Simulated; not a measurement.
BaTiO$_{3}$. A set of calculations on one system.

Space group Pm-3m; the calculation finds a residual pressure of about 3 GPa at this fixed cell. Effective Hubbard U: 4.0 eV on Ti d.

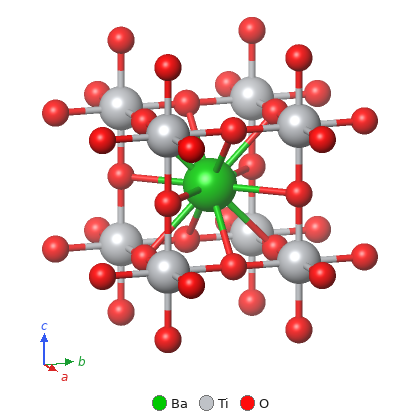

The conventional cell.

Input

```
crystal:
  lattice:
    - [4.006, 0.0, 0.0]
    - [0.0, 4.006, 0.0]
    - [0.0, 0.0, 4.006]
  atoms:
    - { symbol: Ba, position: [0.5, 0.5, 0.5] }
    - { symbol: Ti, position: [0.0, 0.0, 0.0] }
    - { symbol: O, position: [0.5, 0.0, 0.0] }
    - { symbol: O, position: [0.0, 0.5, 0.0] }
    - { symbol: O, position: [0.0, 0.0, 0.5] }
basis:
  ecutwfc: 420
  fft_grid_basis: typed
kpoints:
  mp_grid: { grid: [6, 6, 6] }
hamiltonian:
  xc: pbe
  hubbard: { sites: [{ species: Ti, l: d, u_eff: 4.0 }] }
scf:
  occupations: { method: gaussian, width: 0.05 }
output:
  forces: true
  stress: true
  eigenvalues: true
  bader: true
  write_density: true
  volumetric_format: npy
  elf: true
```

Run with:

```sh
dft run input.yaml --threads 2 --pin off --max-ram 4096MiB --backend cpu --events-out ev --progress --plain --runs-dir out
```

The picture shows the conventional cell (a = 4.01 Å, b = 4.01 Å, c = 4.01 Å, α = 90.00°, β = 90.00°, γ = 90.00°).

All numbers below come from an electronic-structure code, DFT PBE+U, scalar-relativistic, plane waves, PAW.

Core electrons are frozen (PAW), so the maps are meaningful between the atoms, not at the nuclei.

### 1. Bonding charge

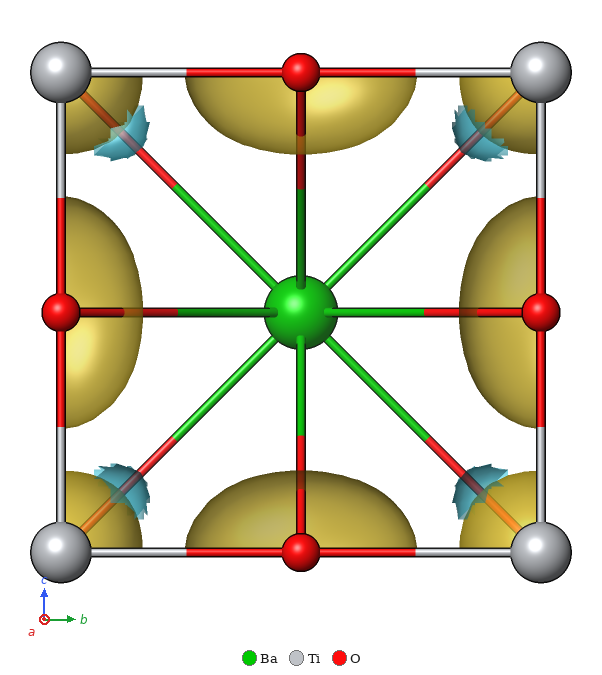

Deformation density (self-consistent density less superposed neutral spherical atoms): yellow surfaces at +0.1 and cyan ones at −0.1 e/Å³, in the conventional cell seen along the a axis (the regions close to the nuclei are left out). Cores are masked to 1.0 Å (Ba), 1.0 Å (Ti) and 0.6 Å (O).

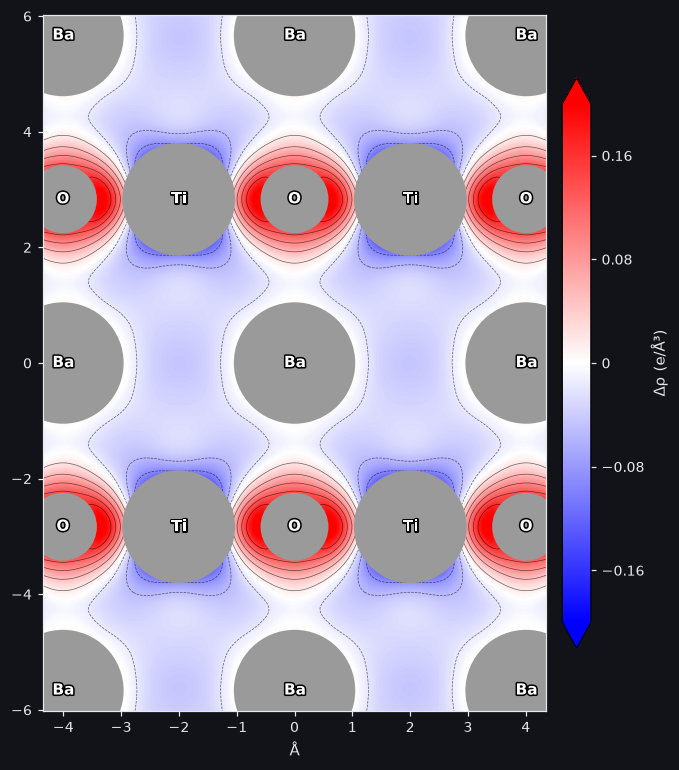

The same field as a map on the (11̄0) plane of the conventional cell, with grey discs over the atomic cores.

Read the map: where is density gained and where lost?

Answer. O–Ti (2.00 Å): Δρ is +0.09 e/Å³ at the midpoint (inside or at the edge of a masked core, so read it with care).
Ba–O (2.83 Å): Δρ is −0.006 e/Å³ at the midpoint, so little or no bond charge builds up halfway.
Ba–Ti (3.47 Å): Δρ is −0.04 e/Å³ at the midpoint.
Over the whole cell, outside the masked cores, the largest gain, 0.22 e/Å³, lies 0.7 Å from an oxygen nucleus and 1.3 Å from a titanium one, and the largest loss lies at the edge of the masked core of Ti.
The rearranged charge, half the integral of |Δρ|, is about 0.27 e an atom.
Bader charges: Ba +1.53, Ti +2.35 and O −1.29 e.

### 2. Change of volume

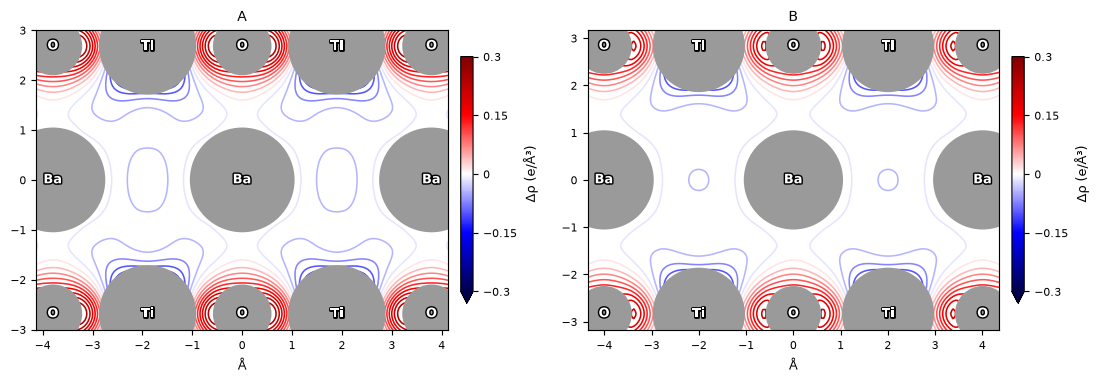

BaTiO$_{3}$: deformation density on the (11̄0) plane of the conventional cell at two volumes, with the same fractional coordinates and one colour scale. Grey discs cover the cores.

Which panel is the larger cell, by how much, and what changes?

Answer. B is the larger cell: A has 85 % of the volume of B.
- From B to A, Ba–O goes from 2.83 to 2.68 Å, and Δρ at its midpoint from −0.006 to about zero e/Å³.
- The pressure is 3 GPa in B and 43 GPa in A.
- Bader charges in B: Ba +1.53, Ti +2.35 and O −1.29 e; in A: Ba +1.49, Ti +2.34 and O −1.28 e.
- The rearranged charge is 0.27 e an atom in B and 0.27 e in A.

### 3. Taking out a sublattice

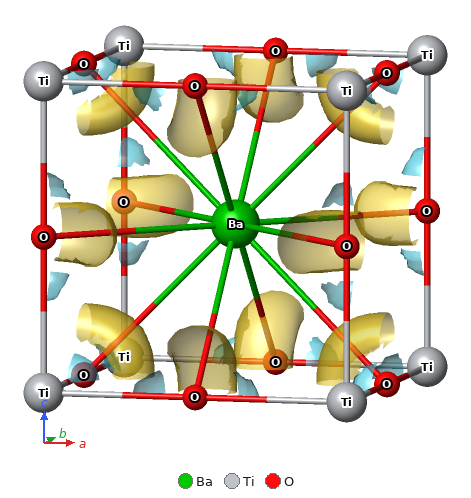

Density of the crystal less the densities of its Ba sublattice and of the rest (Ti and O), each computed alone with the atoms in place (the rest with spin, the Ba sublattice without): yellow surfaces at +0.04 and cyan ones at −0.04 e/Å³, in the conventional cell seen slightly off an axis (the regions close to the nuclei are left out). Cores are masked to 1.0 Å (Ba), 1.0 Å (Ti) and 0.6 Å (O).

How does charge move when the Ba sublattice is put in?

Answer. Over the whole cell, outside the masked cores, the largest gain lies at the edge of the masked core of O, and the largest loss lies at the edge of the masked core of O. About 0.6 e is rearranged for each Ba atom. By Bader's partition Ba carries +1.53 e, so it gives electrons to the rest.

How much energy binds the Ba sublattice to the rest, with both frozen?

Answer. E(crystal) − E(Ba sublattice) − E(rest) is −9.1 eV for each Ba atom (negative: bound). The references are the frozen sublattices, not the elements, so this isn't a formation energy. A moment in a sublattice run without spin would make it less negative.

### 4. Holes and electrons

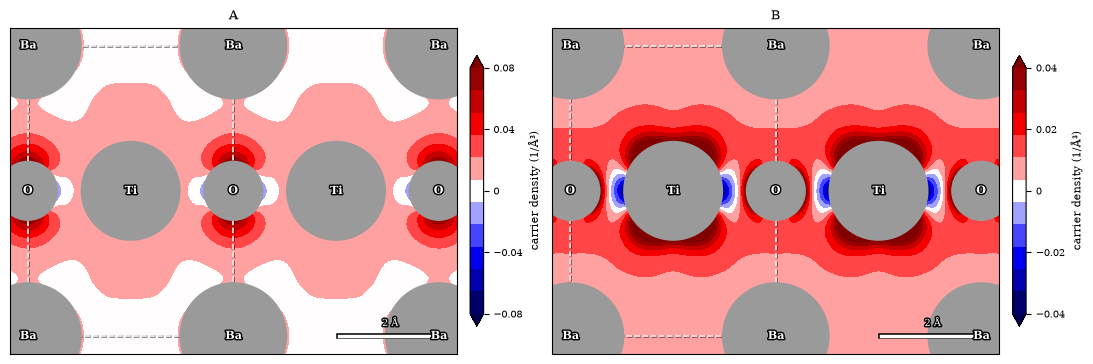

BaTiO$_{3}$, doped once with holes and once with electrons (0.5 e in the calculation's cell of 5 atoms, uniform background, atoms fixed). Each panel shows the carrier's density (positive where it sits) on the (11̄0) plane of the conventional cell; grey discs cover the cores. Cores are masked to 1.0 Å (Ba), 1.0 Å (Ti) and 0.6 Å (O). This is very heavy doping.

Which panel shows the hole and which the electron?

Answer. A is the hole: outside the cores it is densest at the edge of the masked core of O; it divides as O about 70 %, Ba about 20 % and Ti about 10 %. B is the electron: outside the cores it is densest at the edge of the masked core of Ti; it divides as O about 50 %, Ti about 30 % and Ba about 20 %. Shares are sums over atomic cells sized by the Bader volumes, which fill 30 % (Ba), 10 % (Ti) and 55 % (O) of the cell, so only an excess over these marks a preference; they are shares of the net change, screening included, and the band-edge orbitals themselves can be more concentrated.

### 5. Moving an atom

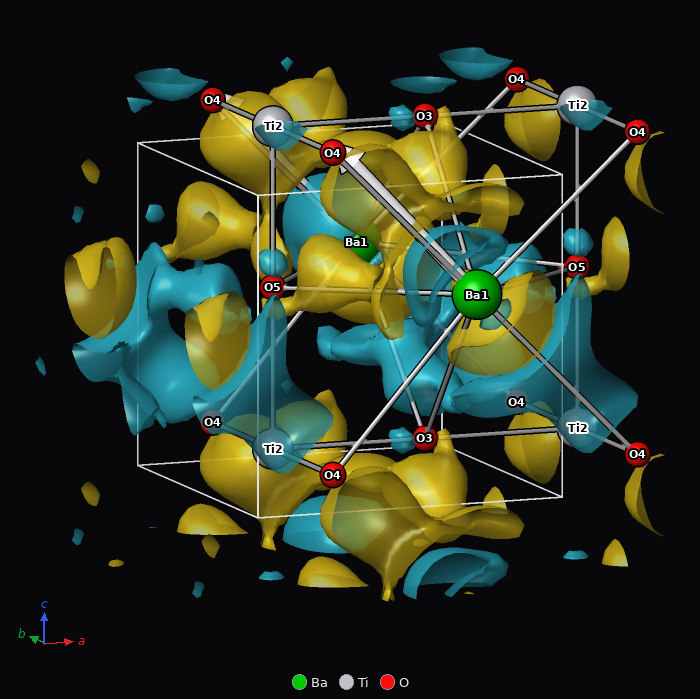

Ba1 was moved by 0.15 Å roughly along [−2 1 2] in the axes of the cell drawn (arrow, not to scale). Change of the density less the rigid motion of the neutral atom's own density: yellow surfaces at +0.004 and cyan ones at −0.004 e/Å³, in the cell of the calculation (origin moved) seen slightly off an axis.

Describe the electronic response.

Answer. About 0.06 e is rearranged in the cell. Outside the cores the largest gain lies at the edge of the masked core of O, and the largest loss, 0.009 e/Å³, lies 0.8 Å from an oxygen nucleus.

How much does the computed force on the atom change?

Answer. The force on it changes by 0.94 eV/Å along the move, against it: a stiffness of about 6.3 eV/Å² for this sublattice shift.

### 6. Putting it together

The two pressures give a mean stiffness −ΔP/Δln V of about 248 GPa over this range, with the atoms held at their fractional positions.

Timing: 7 timed runs behind this needed 1.6 to 38 s of wall time each (median 18 s), on 2 threads of AMD EPYC 7R43 (Zen 3). The hosts were shared, so the times are rough. The program was a development build.
